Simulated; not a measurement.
Geometry relaxation, with input and output: H$_{2}$O

- system: H$_{2}$O
- method: RKS PBE0-D4/def2-TZVP

Figures and captions count atoms from 1; the log counts them from 0 in places.

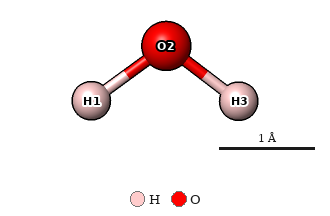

The starting structure (ball-and-stick view, seen on its broad side; atoms are numbered from 1 in the order of the input).

The input
```yaml
crystal:
  periodic: [false, false, false]
  atoms:
    - {symbol: H, position_ang: [0.938426, -0.564162, 1.014300]}
    - {symbol: O, position_ang: [1.859594, -0.552917, 0.687037]}
    - {symbol: H, position_ang: [2.132122, -1.469549, 0.609234]}
basis:
  gaussian: {orbitals: def2-TZVP}
hamiltonian: {xc: pbe0, dispersion: d4}
relax: {f_tol: 0.005, max_steps: 200}
```

Launched with:
```bash
dft run in.yaml --threads 8 --pin off --events-out ev --progress --plain --max-ram 19148MiB
```

What the program printed
```
Functional definition: PBE0
  name "PBE0"
  cite "Adamo & Barone, J. Chem. Phys. 110, 6158 (1999) doi:10.1063/1.478522"
  cite "Perdew, Burke & Ernzerhof, Phys. Rev. Lett. 77, 3865 (1996) doi:10.1103/PhysRevLett.77.3865"
  parent pbe
  parameter a = 0.25
  parameter kappa = 0.804
  parameter beta = 0.06672455060314922
  exchange = (1 - a)*pbe_x(kappa = kappa, mu = beta*pi^2/3) + a*exact_x
  correlation = pbe_c(beta = beta)
239 factors; their error is unknown
mean field evaluation 1: about -2074.4195 eV, gradient 5.0e1 eV
mean field evaluation 2: about -2069.4875 eV, gradient 7.3e1 eV
mean field evaluation 4: about -2078.3191 eV, gradient 1.7e-1 eV
mean field evaluation 8: about -2078.3226 eV, gradient 2.5e-1 eV
mean field -2078.32268814 eV, -76.3769500513 hartree, gradient 3.5e-5 eV, S^2 0.000000; 0 other end points of the search recorded, 0 dependent functions left out
the calculation of the forces begins
reference -2078.32270229 eV, -76.3769505715 hartree; 5, 5 occupied and 38, 38 virtual orbitals, 239 factors
relax step   1: F+E_penalty+E_count = -2078.32696267 eV  Δ(F+E_penalty+E_count) = +0.000e0 eV  max|allowed force component| = 8.922e-1 eV/Å  Δτ_max = 0.0000 Å  (23 SCF iters, accepted)
these checks for a lower state are left out or cut short: starts, cluster_reference, orbital_swaps, neighbouring_geometries, increment
239 factors; their error is unknown
mean field evaluation 16: about -2078.3272 eV, gradient 1.0e0 eV
mean field -2078.33243015 eV, -76.3773080637 hartree, gradient 1.2e-5 eV, S^2 0.000000; 0 other end points of the search recorded, 0 dependent functions left out
the calculation of the forces begins
reference -2078.33244417 eV, -76.3773085788 hartree; 5, 5 occupied and 38, 38 virtual orbitals, 239 factors
relax step   2: F+E_penalty+E_count = -2078.33668714 eV  Δ(F+E_penalty+E_count) = -9.724e-3 eV  max|allowed force component| = 1.946e-1 eV/Å  Δτ_max = 0.0126 Å  (26 SCF iters, accepted)
these checks for a lower state are left out or cut short: starts, cluster_reference, orbital_swaps, neighbouring_geometries, increment
239 factors; their error is unknown
mean field -2078.33304715 eV, -76.3773307380 hartree, gradient 1.2e-5 eV, S^2 0.000000; 0 other end points of the search recorded, 0 dependent functions left out
the calculation of the forces begins
reference -2078.33306114 eV, -76.3773312521 hartree; 5, 5 occupied and 38, 38 virtual orbitals, 239 factors
relax step   3: F+E_penalty+E_count = -2078.33730069 eV  Δ(F+E_penalty+E_count) = -6.135e-4 eV  max|allowed force component| = 3.105e-2 eV/Å  Δτ_max = 0.0044 Å  (27 SCF iters, accepted)
these checks for a lower state are left out or cut short: starts, cluster_reference, orbital_swaps, neighbouring_geometries, increment
239 factors; their error is unknown
mean field evaluation 32: about -2078.3295 eV, gradient 2.7e-1 eV
mean field -2078.33307619 eV, -76.3773318052 hartree, gradient 1.2e-5 eV, S^2 0.000000; 0 other end points of the search recorded, 0 dependent functions left out
the calculation of the forces begins
reference -2078.33309020 eV, -76.3773323200 hartree; 5, 5 occupied and 38, 38 virtual orbitals, 239 factors
relax step   4: F+E_penalty+E_count = -2078.33733226 eV  Δ(F+E_penalty+E_count) = -3.157e-5 eV  max|allowed force component| = 3.479e-3 eV/Å  Δτ_max = 0.0012 Å  (27 SCF iters, accepted)
```

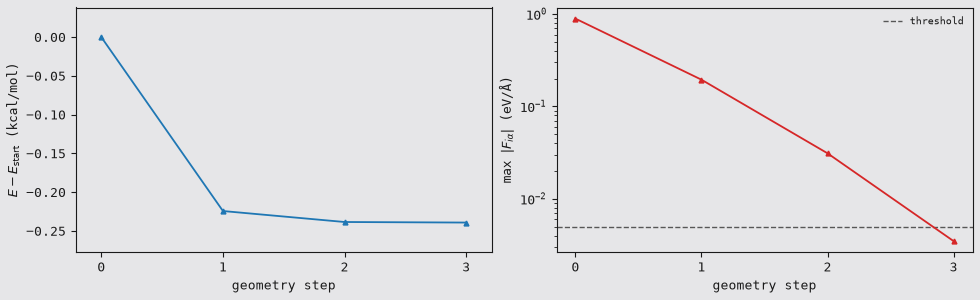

Progress of the relaxation, step by step (the first geometry is step 0 here and step 1 in the log).

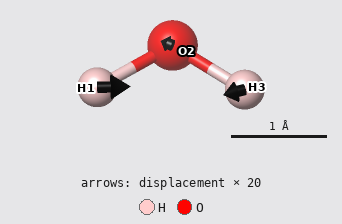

The starting structure with the displacements as black arrows, magnified 20 times (ball-and-stick view, seen at a tilt). The two geometries are laid on each other by the best rigid fit. Over 3 geometry steps the energy falls by 0.24 kcal/mol. Largest force component: 0.89 eV/Å at the start, 0.0035 eV/Å at the end. The atom that moves furthest after the best rigid fit is H1 (0.018 Å). Largest moves by element: H 0.018 Å, O 0.007 Å. Distances before and after: H1–O2 0.978 → 0.960 Å. (Atoms are counted from 1 in the order of the input.)

```
239 factors; their error is unknown
mean field -2078.33307619 eV, -76.3773318052 hartree, gradient 1.2e-5 eV, S^2 0.000000; 1 other end points of the search recorded, 0 dependent functions left out
the calculation of the forces begins
reference -2078.33309020 eV, -76.3773323200 hartree; 5, 5 occupied and 38, 38 virtual orbitals, 239 factors
Total energy: -2078.33734627 eV, -76.3774887277 hartree
Atom 0 at     0.952527    -0.573740     1.009492 Å, force     0.001531     0.001485    -0.000574 eV/Å
Atom 1 at     1.856319    -0.546818     0.688074 Å, force    -0.002371    -0.003479     0.000914 eV/Å
Atom 2 at     2.121296    -1.466070     0.613006 Å, force     0.000840     0.001994    -0.000339 eV/Å
Dipole moment:    -0.235523    -0.348842     0.090826 e Å
```

Trajectory as extended XYZ (Å, eV, eV/Å), 4 frames, from step=1 to step=4
```
3
Properties=species:S:1:pos:R:3:forces:R:3 step=1 energy=-2078.32696
H     0.9384   -0.5642    1.0143    0.8922  -0.1252  -0.3142
O     1.8596   -0.5529    0.6870   -0.7617   0.1463   0.2674
H     2.1321   -1.4695    0.6092   -0.1305  -0.0210   0.0468
3
Properties=species:S:1:pos:R:3:forces:R:3 step=2 energy=-2078.33669
H     0.9489   -0.5702    1.0107    0.1946  -0.0485  -0.0681
O     1.8562   -0.5494    0.6882   -0.1487   0.0705   0.0513
H     2.1251   -1.4669    0.6117   -0.0459  -0.0221   0.0167
3
Properties=species:S:1:pos:R:3:forces:R:3 step=3 energy=-2078.33730
H     0.9523   -0.5728    1.0096   -0.0188  -0.0156   0.0070
O     1.8556   -0.5477    0.6883    0.0311   0.0243  -0.0115
H     2.1223   -1.4662    0.6127   -0.0123  -0.0088   0.0045
3
Properties=species:S:1:pos:R:3:forces:R:3 step=4 energy=-2078.33733
H     0.9525   -0.5737    1.0095    0.0015   0.0015  -0.0006
O     1.8563   -0.5468    0.6881   -0.0024  -0.0035   0.0009
H     2.1213   -1.4661    0.6130    0.0008   0.0020  -0.0003
```

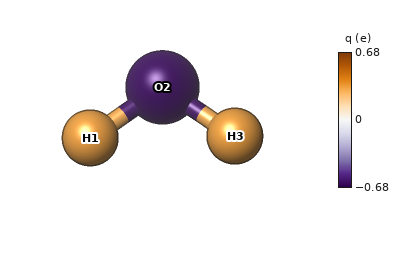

Mulliken charges, as the colour of each atom (ball-and-stick view, seen at an oblique angle; atoms are numbered from 1 in the order of the input; Mulliken charges depend strongly on the basis). By element: H +0.32 and O −0.65 e.

Key numbers

- outcome: converged
- total energy: −2078.3373 eV
- mean-field energy: −2078.3331 eV
- dispersion energy: −0.0043 eV
- SCF solution under orbital rotations: stable
- largest force (length of the vector) at the end: 0.004 eV/Å
- dipole moment: 2.07 D
- hardware: 8 threads of Intel Xeon, 54 GiB of memory available, shared host
- wall time: 0.65 s (CPU time 1.8 s)
- peak memory: 0.48 GiB
